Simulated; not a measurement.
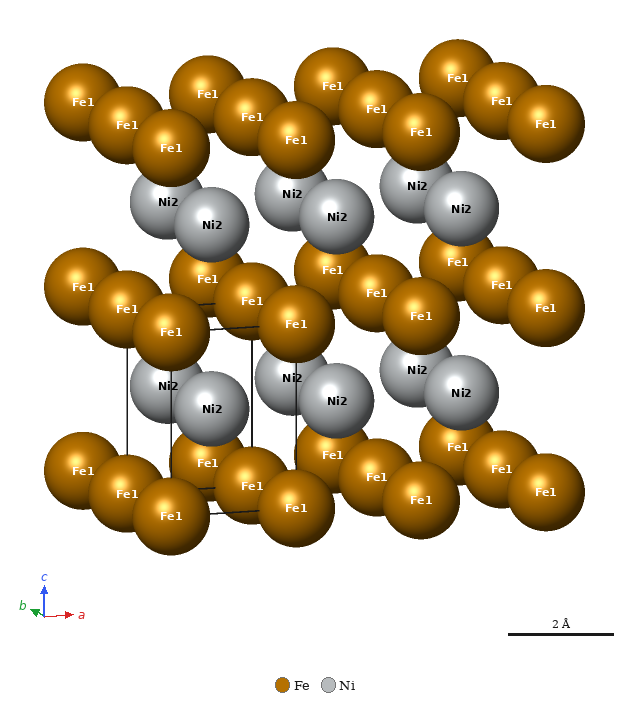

**Figure 1.** The structure (spheres-only view of the cell of the calculation, repeated 3 × 2 × 2, seen slightly off an axis; atoms are numbered from 1 in the order of the input).

## Field-gradient calculation, with input and output: FeNi

System: FeNi (P4/mmm, 2 atoms in the cell).
Method: DFT r2SCAN, scalar-relativistic, plane waves, PAW, spin-polarised.

The structure derives from an entry of the Crystallography Open Database. Figures and captions count atoms from 1; the log counts them from 0 in places.

Input file:
```yaml
crystal:
  lattice:
    - [2.533, 0.0, 0.0]
    - [0.0, 2.533, 0.0]
    - [0.0, 0.0, 3.582]
  atoms:
    - { symbol: Fe, position: [0.0, 0.0, 0.0], spin: 3.24 }
    - { symbol: Ni, position: [0.5, 0.5, 0.5], spin: 0.84 }
basis:
  ecutwfc: 500
  ecutrho_ratio: 4
kpoints:
  mp_grid: { grid: [18, 18, 12] }
hamiltonian:
  xc: r2scan
scf:
  occupations: { method: gaussian, width: 0.05 }
output:
  forces: true
  stress: true
  eigenvalues: true
  populations: true
  efg:
    contact_densities: true
    quadrupole_moments_barn: { Ni: 0.162, Fe: 0.16 }
magnetization:
  spin_polarized: true
```

Hardware: 1 thread of AMD EPYC (Zen 3), 24 GiB of memory available, shared host.

Launched with:
```bash
dft run input.yaml --threads 1 --pin off --max-ram 2560MiB --backend cpu --events-out ev --progress --plain --runs-dir out
```

What the program printed:
```
Engine: dft, x86_64-unknown-linux-gnu
Pseudopotentials: kind: paw
Pseudopotential: Fe, paw, valence charge 16, recommended cutoff 500 eV (meta_gga), Fe.paw
Pseudopotential: Ni, paw, valence charge 18, recommended cutoff 500 eV (meta_gga), Ni.paw
Functional definition: r2SCAN
  parameter k0 = 0.174
  parameter k1 = 0.065
  parameter a1 = 4.9479
  exchange = r2scan_x(k0 = k0, k1 = k1, a1 = a1)
  correlation = r2scan_c
Crystal: 2 atoms, lattice volume = 22.982 Å³
Basis set: ecut = 500 eV, 585 PW (Γ), exchange–correlation on 80×80×108 points (64 copies of the dense FFT grid, shifted against one another)
Bands: 24, of which v1, the nominal top of the filled ones, is band 17 counted from 1 (16 counted from 0)
Symmetry: 16 space group operations
Space group: P4/mmm (ITA 123), of the structure as read, at distance tolerance 2.8e-5 Å
Magnetic group: BNS 123.339 (UNI 999), of the structure as read, at distance tolerance 2.8e-5 Å
k-points: 385 of 3888
Non-local potential: Fe, projectors of the file, l = 0: 3, l = 1: 2, l = 2: 3, l = 3: 1
Non-local potential: Ni, projectors of the file, l = 0: 3, l = 1: 2, l = 2: 3, l = 3: 1
PAW form: soft (Blöchl's): semilocal exchange-correlation on the pseudo side does not see the compensation charge
PAW frozen core: Fe, regenerated for the run's functional (the file was generated under x = pbe(κ = 0.804, μ = 0.2195149727645171), c = pbe(β = 0.06672455060314922))
PAW frozen core: Ni, regenerated for the run's functional (the file was generated under x = pbe(κ = 0.804, μ = 0.2195149727645171), c = pbe(β = 0.06672455060314922))
PAW one-centre angular grid: Fe, 590 points (default); XC on 160 Gauss nodes
PAW one-centre angular grid: Ni, 590 points (default); XC on 160 Gauss nodes
Initial density: superposition of atomic densities (chi_scale 0.1, normalization cell)
Starting moments: Σ|m| = 4.08 μB on 2 of 2 sites
Initial wavefunctions: pseudopotential atomic-orbital guess
Functional: x = r2scan, c = r2scan; τ floored in thin density (d = 2e-4 eV/Å³)
SCF iter   1: F=—  HF=-10330.125246 eV  |F-HF|=—  |Δ(HF+E_count)|=         —  Δρ=7.31e-2 (↑2.21e-2 ↓7.31e-2)  dr2=1.28e0  dr2_τ=1.07e-2  dr2_m=1.94e-1  M=3.816 μB ∫|m|=4.038 μB  β_m=1.00  ethr=3.10e-3  ⟨swp⟩=5.0  Hψ=70309  notcnv=0
Mixer restart at iter 1: flushing history
preconditioner: auto → none  [metal: Δε(μ)=0.004 eV  Ē_g=10.790 eV  σ=0.050 eV  W_gap=0.05  n_scr=6 (ndim 8)  ℏωp=32.9 eV  f_vac=0.000  D(μ)=1.65/eV (n_scr^D=20)  sad-step TF]
SCF iter   2: F=—  HF=-10330.132345 eV  |F-HF|=—  |Δ(HF+E_count)|=   7.10e-3  Δρ=2.74e-2 (↑1.69e-2 ↓2.74e-2)  dr2=3.10e-1  dr2_τ=5.15e-3  dr2_m=2.15e-2  M=3.719 μB ∫|m|=4.146 μB  β_m=1.00  ethr=3.10e-3  ⟨swp⟩=2.8  Hψ=35996  notcnv=0  defer=1578  κ⁻¹=1.0e0(r=1)
SCF iter   3: F=—  HF=-10330.673008 eV  |F-HF|=—  |Δ(HF+E_count)|=   5.41e-1  Δρ=1.31e-2 (↑1.14e-2 ↓1.31e-2)  dr2=6.01e-2  dr2_τ=5.81e-4  dr2_m=2.92e-3  M=3.666 μB ∫|m|=4.183 μB  β_m=1.00  ethr=9.10e-4  ⟨swp⟩=3.1  Hψ=31821  notcnv=0  defer=1580  κ⁻¹=5.6e-1(r=2)
SCF iter   4: F=—  HF=-10330.858623 eV  |F-HF|=—  |Δ(HF+E_count)|=         —  Δρ=1.11e-2 (↑9.59e-3 ↓1.11e-2)  dr2=4.36e-2  dr2_τ=3.62e-4  dr2_m=2.68e-4  M=3.644 μB ∫|m|=4.175 μB  β_m=1.00  ethr=1.77e-4  ⟨swp⟩=3.5  Hψ=36950  notcnv=0  defer=1611
Mixer restart at iter 4: flushing history
SCF iter   5: F=—  HF=-10331.086915 eV  |F-HF|=—  |Δ(HF+E_count)|=   2.28e-1  Δρ=6.90e-3 (↑5.23e-3 ↓6.90e-3)  dr2=1.07e-2  dr2_τ=3.24e-4  dr2_m=6.65e-4  M=3.619 μB ∫|m|=4.165 μB  β_m=1.00  ethr=1.28e-4  ⟨swp⟩=2.8  Hψ=32356  notcnv=0  defer=1613  κ⁻¹=1.0e0(r=1)
SCF iter   6: F=—  HF=-10331.208411 eV  |F-HF|=—  |Δ(HF+E_count)|=   1.21e-1  Δρ=8.24e-3 (↑5.01e-3 ↓8.24e-3)  dr2=2.06e-2  dr2_τ=1.46e-4  dr2_m=7.45e-4  M=3.599 μB ∫|m|=4.151 μB  β_m=1.00  ethr=3.16e-5  ⟨swp⟩=2.4  Hψ=35597  notcnv=0  defer=1613  κ⁻¹=4.3e-2(r=2)
SCF iter   7: F=—  HF=-10331.354985 eV  |F-HF|=—  |Δ(HF+E_count)|=   1.47e-1  Δρ=4.22e-3 (↑2.65e-3 ↓4.22e-3)  dr2=6.74e-3  dr2_τ=3.64e-5  dr2_m=1.81e-4  M=3.570 μB ∫|m|=4.133 μB  β_m=1.00  ethr=3.16e-5  ⟨swp⟩=2.6  Hψ=37681  notcnv=0  defer=1620  κ⁻¹=7.9e-3(r=3)
SCF iter   8: F=—  HF=-10331.380949 eV  |F-HF|=—  |Δ(HF+E_count)|=   2.60e-2  Δρ=1.75e-3 (↑9.85e-4 ↓1.75e-3)  dr2=1.05e-3  dr2_τ=7.64e-6  dr2_m=7.48e-5  M=3.555 μB ∫|m|=4.117 μB  β_m=1.00  ethr=1.98e-5  ⟨swp⟩=2.1  Hψ=34698  notcnv=0  defer=1626  κ⁻¹=4.0e-3(r=4)
SCF iter   9: F=—  HF=-10331.382001 eV  |F-HF|=—  |Δ(HF+E_count)|=   1.05e-3  Δρ=2.46e-4 (↑2.46e-4 ↓2.31e-4)  dr2=1.33e-5  dr2_τ=3.72e-7  dr2_m=3.80e-6  M=3.552 μB ∫|m|=4.111 μB  β_m=1.00  ethr=3.07e-6  ⟨swp⟩=2.2  Hψ=34974  notcnv=0  defer=1627  κ⁻¹=4.6e-4(r=5)
SCF iter  10: F=—  HF=-10331.382149 eV  |F-HF|=—  |Δ(HF+E_count)|=   1.48e-4  Δρ=2.37e-4 (↑1.15e-4 ↓2.37e-4)  dr2=1.83e-5  dr2_τ=6.43e-8  dr2_m=1.30e-6  M=3.552 μB ∫|m|=4.110 μB  β_m=1.00  ethr=3.90e-8  ⟨swp⟩=2.2  Hψ=31155  notcnv=0  defer=1627  κ⁻¹=4.3e-5(r=6)
SCF iter  11: F=—  HF=-10331.382258 eV  |F-HF|=—  |Δ(HF+E_count)|=   1.09e-4  Δρ=1.29e-4 (↑7.02e-5 ↓1.29e-4)  dr2=4.08e-6  dr2_τ=2.12e-8  dr2_m=8.81e-7  M=3.551 μB ∫|m|=4.109 μB  β_m=1.00  ethr=3.90e-8  ⟨swp⟩=2.0  Hψ=31304  notcnv=0  defer=1627  κ⁻¹=6.8e-6(r=7)
SCF iter  12: F=—  HF=-10331.382299 eV  |F-HF|=—  |Δ(HF+E_count)|=   4.06e-5  Δρ=9.00e-5 (↑2.33e-5 ↓9.00e-5)  dr2=1.16e-6  dr2_τ=3.64e-9  dr2_m=5.05e-7  M=3.550 μB ∫|m|=4.108 μB  β_m=1.00  ethr=1.20e-8  ⟨swp⟩=2.0  Hψ=31501  notcnv=0  defer=1627  κ⁻¹=2.3e-6(r=8)
SCF iter  13: F=—  HF=-10331.382303 eV  |F-HF|=—  |Δ(HF+E_count)|=   4.74e-6  Δρ=1.70e-5 (↑1.33e-5 ↓1.70e-5)  dr2=2.76e-8  dr2_τ=7.28e-10  dr2_m=1.46e-8  M=3.550 μB ∫|m|=4.108 μB  β_m=1.00  ethr=3.41e-9  ⟨swp⟩=2.0  Hψ=30815  notcnv=0  defer=1627  κ⁻¹=1.5e-6(r=8)
SCF iter  14: F=—  HF=-10331.382304 eV  |F-HF|=—  |Δ(HF+E_count)|=   5.47e-7  Δρ=1.56e-5 (↑7.02e-6 ↓1.56e-5)  dr2=4.42e-8  dr2_τ=2.17e-10  dr2_m=8.46e-9  M=3.550 μB ∫|m|=4.108 μB  β_m=1.00  ethr=8.12e-11  ⟨swp⟩=2.1  Hψ=31714  notcnv=0  defer=1627  κ⁻¹=4.3e-7(r=8)
SCF iter  15: F=—  HF=-10331.382304 eV  |F-HF|=—  |Δ(HF+E_count)|=   2.50e-7  Δρ=9.33e-6 (↑2.67e-6 ↓9.33e-6)  dr2=1.94e-8  dr2_τ=4.71e-11  dr2_m=3.62e-9  M=3.550 μB ∫|m|=4.108 μB  β_m=1.00  ethr=8.12e-11  ⟨swp⟩=2.0  Hψ=31280  notcnv=0  defer=1627  κ⁻¹=5.6e-7(r=8)
SCF iter  16: F=-10331.382304 eV  HF=-10331.382304 eV  |F-HF|=1.06e-8  |Δ(HF+E_count)|=   7.10e-8  Δρ=1.01e-5 (↑4.61e-6 ↓1.01e-5)  dr2=4.07e-8  dr2_τ=7.01e-11  dr2_m=1.87e-9  M=3.550 μB ∫|m|=4.108 μB  ethr=5.71e-11  ⟨swp⟩=7.3  Hψ=81810  notcnv=0
SCF 1 converged in 16 iterations: F = -10331.382304 eV  dr2 = 4.07e-8
  greatest PAW one-centre occupation: 1.005 electrons in one spin orbital (limit 2), on the Fe atom at site 0 (counted from 0), in its partial waves of l = 1
```

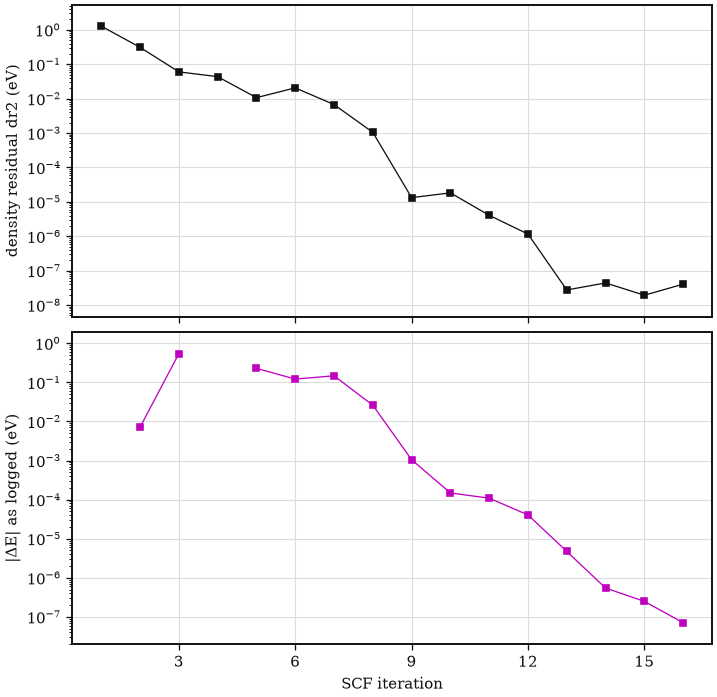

**Figure 2.** Convergence of the self-consistent field: density residual dr2 and size of the energy change against the SCF iteration. The residual comes down, with one marked jump up, by a factor of about 2, at step 16.

```
this state was not tested for a lower state beside it, because the mixer in use, unlike msr1, does not test its closes by its own steps (another_mixer; see scf.mixing.algorithm and scf.lower_state_search)
SCF converged after 16 iterations
Magnetization: 3.5502 μB (18.7751 up, 15.2249 down)
Absolute magnetization: 4.1079 μB (∫|ρ↑−ρ↓|, with the PAW one-centre terms)
Spin contamination: 0.1662 ħ² per cell (⟨S²⟩ above its minimum at these occupations)
Per-site moments (μB) at R_I (Å): [(2.9882239888801307, 1.0448329015251077), (0.7603775097177203, 1.0448329015251077)]
Free energy (F): -10331.382304 eV
Harris-Foulkes:  -10331.382304 eV  (|F-HF|=1.06e-8)
Internal energy: -10331.381265 eV  (E = F + TS)
E sigma→0 (E₀):  -10331.381785 eV
Entropy (-TS):   -0.001039 eV (-0.519 meV/atom)
Fermi energy:    17.815297 eV
--- Per-component energies (eV) ---
  E_band       = -567.075681
  E_kinetic    = 628.761685
  E_local      = -5631.812080  (includes V_loc(G=0)·N_el)
  E_nonlocal   = 863.283272
  E_hartree    = 2358.831430
  E_xc         = -191.297249
  E_vxc        = -284.187160  (∫ρ·V_xc dr)
  E_paw        = -3023.093066  (= ΣΔE_a)
  E_vpaw       = -881.609086  (= ΣTr[D̂ρ^β])
  E_aug_tail   = 0.000470  (compensation charges beyond the density's cutoff)
  E_vtau       = 20.835093  (kinetic-family band-sum trace: ∫τ·v_τ [+ j·A + Jᵃ·Aᵃ] dr)
  E_ewald      = -5335.466184
  E_core_change = -0.589544  (= ΣΔE_core)
  E_smearing   = -0.001039  (= −TS)
  E_closure    = -0.000000  (closes the sum)
  Σ components = -10331.382304   (vs F -10331.382304, Δ=0.00e0)
--- Forces (eV/Å), atoms counted from 1 ---
  atom   1  Fe    -0.00000000     0.00000000     0.00000000
  atom   2  Ni     0.00000000    -0.00000000    -0.00000000
  max |Σ_I F_I| component: 7.85e-29 eV/Å
--- Stress (GPa, compression-positive) ---
       -5.272950      -0.000000       0.000000
       -0.000000      -5.272950      -0.000000
        0.000000      -0.000000      -6.092030
  P = ⅓ Tr σ = -5.5460 GPa (-55.460 kbar)
--- PAW observables at the nuclei: V_zz in 10²¹ V/m², potentials from the cell's mean, atoms counted from 1 ---
  atom   1  Fe V_zz =    +3.053861   η = 0.0000   by run symmetry: allowed   C_q = +11.8147 MHz
            electrostatic potential = -3211.780617 V   contact ρ = 100477.328131 e/Å³   contact ρ_s (e/Å³): all electrons -2.626722, valence +5.084489
  atom   2  Ni V_zz =    -0.648931   η = 0.0000   by run symmetry: allowed   C_q = -2.5420 MHz
            electrostatic potential = -3575.881636 V   contact ρ = 130285.058765 e/Å³   contact ρ_s (e/Å³): all electrons -3.924989, valence -1.288266
--- Band table (eV; the first three rows and the last of 770) ---
  k-point 0 ↑: bands = ["-89.8747", "-74.9693", "-48.7755", "-48.7200", "-48.7200", "-39.8042", "-39.4575", "-39.4575", "8.6056", "12.1032", "12.7604", "14.5723", "14.5723", "14.6704", "15.4952", "15.5738", "16.6319", "16.7438", "16.7438", "20.1207", "26.8230", "32.4610", "32.4610", "37.2405"]
  k-point 1 ↑: bands = ["-89.8747", "-74.9693", "-48.7755", "-48.7199", "-48.7199", "-39.8046", "-39.4575", "-39.4575", "8.6975", "12.1223", "12.7868", "14.5967", "14.5967", "14.6387", "15.5029", "15.5435", "16.6234", "16.6988", "16.6988", "19.6135", "27.4696", "32.6026", "32.6026", "37.2625"]
  k-point 2 ↑: bands = ["-89.8746", "-74.9693", "-48.7755", "-48.7199", "-48.7199", "-39.8057", "-39.4576", "-39.4576", "8.9700", "12.1693", "12.8639", "14.5472", "14.6690", "14.6690", "15.4556", "15.5246", "16.5713", "16.5713", "16.5994", "18.4818", "29.0237", "33.0183", "33.0183", "37.3288"]
  k-point 384 ↓: bands = ["-88.4531", "-70.3852", "-47.4277", "-47.4277", "-47.3955", "-35.2416", "-35.2416", "-35.1316", "14.2389", "15.1634", "15.1634", "15.4491", "16.2698", "16.2698", "17.2377", "18.5994", "19.6423", "20.4604", "25.9445", "25.9445", "26.2269", "26.2269", "27.9204", "28.3723"]
--- Löwdin populations: 2 sites ---
  site symbol       q [e]    m [muB]
     0     Fe     15.6933     3.0027
     1     Ni     17.8106     0.7467
  spilling = 0.014589 (of n_electrons = 34.000000)
```

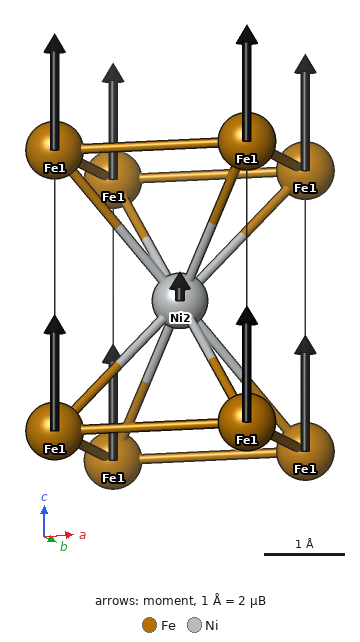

**Figure 3.** Magnetic moments of the sites as black arrows (ball-and-stick view of the cell of the calculation, seen at an oblique angle; atoms are numbered from 1 in the order of the input); small moments hardly show. The run is collinear, so the axis drawn is arbitrary. Site moments: Fe1 (2.99 μB); Ni2 (0.76 μB). They are counted near the atoms and needn't add up to the moment of the cell.

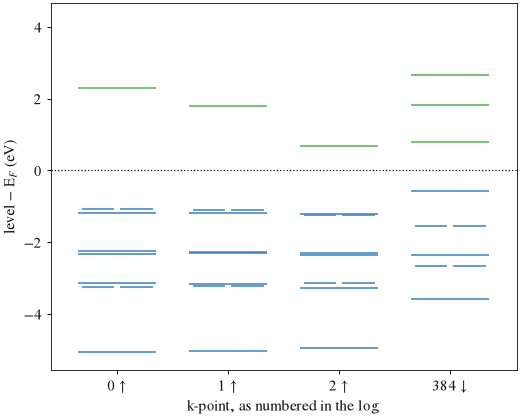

**Figure 4.** Kohn–Sham levels near the Fermi level (dotted) at the few k-points that the log prints; levels within 0.02 eV of each other stand side by side. The system is metallic on the full mesh.

Summary:

```csv
quantity,value
outcome,converged
space group (tolerance 0.01 Å),P4/mmm (123)
electrons treated,34
free energy,−10331.3823 eV
Fermi energy,17.815 eV
gap on the k-point mesh,none (metallic)
net moment of the cell,3.55 μB
integrated absolute moment,4.11 μB
pressure,−5.55 GPa
field gradient V_zz (10²¹ V/m²),"Fe 3.05, Ni −0.65"
largest force (length of the vector),under 0.001 eV/Å
wall time,85 s
peak memory,0.83 GiB
```

Notes:

The program warns: the state was not tested for a lower one. The cell is under a tension of 5.5 GPa at this level, so it is not at its equilibrium volume.
